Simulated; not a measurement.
Run report: MoS2, single-point calculation (part 1 of 3)

MoS2 (R-3m, 6 atoms in the cell), computed with DFT r2SCAN+U, scalar-relativistic, plane waves, PAW, Ueff = 1 eV on Mo atom 1 d; Ueff = 1 eV on Mo atom 4 d, spin-polarised.

The structure derives from an entry of the Crystallography Open Database. It belongs to a series of runs on one base structure; here: antiferromagnetic start, free. Figures and captions count atoms from 1; the log counts them from 0 in places.

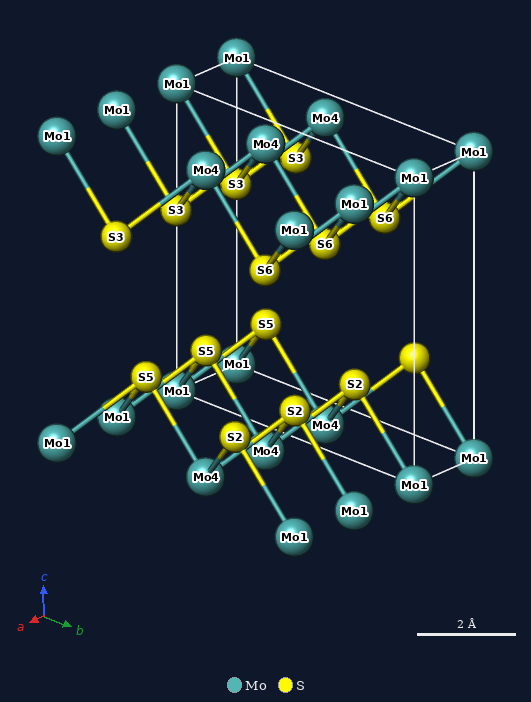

Figure 1. The structure (ball-and-stick view of the reduced cell, repeated 3 × 1 × 1, seen slightly off an axis; atoms are numbered from 1 in the order of the input).

## Results in brief

| quantity | value |
| --- | --- |
| outcome | converged |
| space group (tolerance 0.01 Å) | R-3m (166) |
| electrons treated | 52 |
| free energy | −13559.9974 eV |
| Fermi energy | 11.081 eV |
| gap on the k-point mesh | none (metallic) |
| net moment of the cell | 0.00 μB |
| integrated absolute moment | 1.30 μB |
| pressure | 7.97 GPa |
| largest force (length of the vector) | 0.811 eV/Å |
| hardware | 8 threads of Arm Neoverse N1, 16 GiB of memory available, shared host |
| wall time | 2 min (CPU time 16 min) |
| peak memory | 3.9 GiB |

## Remarks

Warnings of the run: the typed occupations were not kept; the state was not tested for a lower one; the occupation matrices lower the symmetry. The cell is under a pressure of 8.0 GPa at this level, so it is not at its equilibrium volume.

## Input file
```yaml
crystal:
  lattice:
    - [1.58550029, 0.91538902, 6.11499825]
    - [-1.58550029, -0.91538902, 12.2299965]
    - [0.0, -3.66155608, 12.2299965]
  atoms:
    - { symbol: Mo, position: [0.0, 0.0, 0.0], spin: 2.0 }
    - { symbol: S, position: [0.75, 0.75, 0.0] }
    - { symbol: S, position: [0.25, 0.25, 0.0] }
    - { symbol: Mo, position: [0.0, 0.0, 0.5], spin: -2.0 }
    - { symbol: S, position: [0.75, 0.75, 0.5] }
    - { symbol: S, position: [0.25, 0.25, 0.5] }
basis:
  ecutwfc: 500
  ecutrho_ratio: 4
kpoints:
  mp_grid: { grid: [7, 7, 7] }
hamiltonian:
  xc: r2scan
  hubbard:
    sites:
      - { site: 0, l: d, u_eff: 1.0, starting_ns: [{ spin: up, occupation_matrix: s0up }, { spin: down, occupation_matrix: s0down }] }
      - { site: 3, l: d, u_eff: 1.0, starting_ns: [{ spin: up, occupation_matrix: s3up }, { spin: down, occupation_matrix: s3down }] }
    occupation_matrices:
      s0up:
        matrix:
          - [0.22275, -0.28131, -0.16268, -0.10672, -0.18578]
          - [-0.28131, 0.57109, -0.053, -0.044, 0.36872]
          - [-0.16268, -0.053, 0.63373, 0.4186, -0.04329]
          - [-0.10672, -0.044, 0.4186, 0.30563, -0.03477]
          - [-0.18578, 0.36872, -0.04329, -0.03477, 0.2668]
      s0down:
        matrix:
          - [0.02, 0.0, 0.0, 0.0, 0.0]
          - [0.0, 0.02, 0.0, 0.0, 0.0]
          - [0.0, 0.0, 0.02, 0.0, 0.0]
          - [0.0, 0.0, 0.0, 0.02, 0.0]
          - [0.0, 0.0, 0.0, 0.0, 0.02]
      s3up:
        matrix:
          - [0.02, 0.0, 0.0, 0.0, 0.0]
          - [0.0, 0.02, 0.0, 0.0, 0.0]
          - [0.0, 0.0, 0.02, 0.0, 0.0]
          - [0.0, 0.0, 0.0, 0.02, 0.0]
          - [0.0, 0.0, 0.0, 0.0, 0.02]
      s3down:
        matrix:
          - [0.22275, -0.28131, -0.16268, -0.10672, -0.18578]
          - [-0.28131, 0.57109, -0.053, -0.044, 0.36872]
          - [-0.16268, -0.053, 0.63373, 0.4186, -0.04329]
          - [-0.10672, -0.044, 0.4186, 0.30563, -0.03477]
          - [-0.18578, 0.36872, -0.04329, -0.03477, 0.2668]
    ns_hold: { iters: 8 }
scf:
  occupations: { method: gaussian, width: 0.05 }
  lower_state_search: "off"
  max_iter: 150
output:
  forces: true
  stress: true
  eigenvalues: true
  populations: true
  hubbard: { sites: [{ site: 0, l: d }, { site: 3, l: d }] }
  write_density: true
  write_potential: true
  elf: true
  volumetric_format: npy
magnetization:
  spin_polarized: true
```

Command:
```bash
dft run input.yaml --threads 8 --pin off --max-ram 12288MiB --backend cpu --events-out ev --progress --plain --runs-dir out
```

## The program's output
```
Warning: crystal.symmetry: narrowed to the stabiliser of the occupation matrices — unitary ops 4 → 2, anti-unitary 4 → 2; lowered by the specified shells (site 0, l: d), (site 3, l: d); largest admitted image defect 2.2e-16, smallest excluded 1.1e-3 — at a rounding scale rather than a splitting's, so precision (not physics) most likely lowered the group: (i) a fixed point transcribed at too few decimals — re-emit the block at full precision (to 7 decimals or more, rounded to nearest) from a symmetrised source (a converged report's `n_mat` / `n_mat_spinor`) (of a frozen-density pass: in the run whose state it reads); (ii) an ideal-frame block (an integer orbital projector, an idealised texture) on a cell whose axes stand turned off the Cartesian frame, by the skew part of `crystal.lattice` components quoted to fewer than ~8 significant digits (a pasted vc-relax cell, a converted CIF) or by a rigid turn of the whole cell — no re-emission of the block helps: idealise the lattice (type its vectors, and each `position_ang` with them, on the ideal axes at full precision, or, with the positions in fractional coordinates, give it by lengths and angles where the standard orientation, in which the cell is then laid, is the block's frame; more digits alone cure only the first) (of a frozen-density pass: in the run whose state it reads); (iii) or the lowering is deliberate and this small, and then it is physics — the group the occupation matrices admit
Mo: projections on atomic orbitals take those of the free atom [Ar 3d10] 4s2 4p6 4d5 5s1, of charge +0.00 (hamiltonian.pseudopotentials.projection_atoms); the dataset's partial waves leave at most 6.0e-6 of an orbital's norm unspanned inside its sphere
S: projections on atomic orbitals take those of the free atom [Ne] 3s2 3p4, of charge +0.00 (hamiltonian.pseudopotentials.projection_atoms); the dataset's partial waves leave at most 1.6e-7 of an orbital's norm unspanned inside its sphere
Engine: dft, aarch64-unknown-linux-gnu
Pseudopotentials: kind: paw
Pseudopotential: Mo, paw, valence charge 14, recommended cutoff 500 eV (meta_gga), Mo.paw
Pseudopotential: S, paw, valence charge 6, recommended cutoff 500 eV (meta_gga), S.paw
Functional definition: r2SCAN
  parameter k0 = 0.174
  parameter k1 = 0.065
  parameter a1 = 4.9479
  exchange = r2scan_x(k0 = k0, k1 = k1, a1 = a1)
  correlation = r2scan_c
Crystal: 6 atoms, lattice volume = 106.500 Å³
Basis set: ecut = 500 eV, 2711 PW (Γ), exchange–correlation on 192×384×384 points (64 copies of the dense FFT grid, shifted against one another)
Bands: 34, of which v1, the nominal top of the filled ones, is band 26 counted from 1 (25 counted from 0)
Symmetry: 2 space group operations
k-points: 172 of 343
Non-local potential: Mo, projectors of the file, l = 0: 3, l = 1: 2, l = 2: 2, l = 3: 1
Non-local potential: S, projectors of the file, l = 0: 2, l = 1: 2, l = 2: 2
PAW form: soft (Blöchl's): semilocal exchange-correlation on the pseudo side does not see the compensation charge
PAW frozen core: Mo, regenerated for the run's functional (the file was generated under x = pbe(κ = 0.804, μ = 0.2195149727645171), c = pbe(β = 0.06672455060314922))
PAW frozen core: S, regenerated for the run's functional (the file was generated under x = pbe(κ = 0.804, μ = 0.2195149727645171), c = pbe(β = 0.06672455060314922))
PAW one-centre angular grid: Mo, 590 points (default); XC on 160 Gauss nodes
PAW one-centre angular grid: S, 302 points (default); XC on 160 Gauss nodes
Initial density: superposition of atomic densities (chi_scale 0.1, normalization cell)
Starting moments: Σ|m| = 4 μB on 2 of 6 sites
Initial wavefunctions: pseudopotential atomic-orbital guess
Functional: x = r2scan, c = r2scan; τ floored in thin density (d = 2e-4 eV/Å³)
```
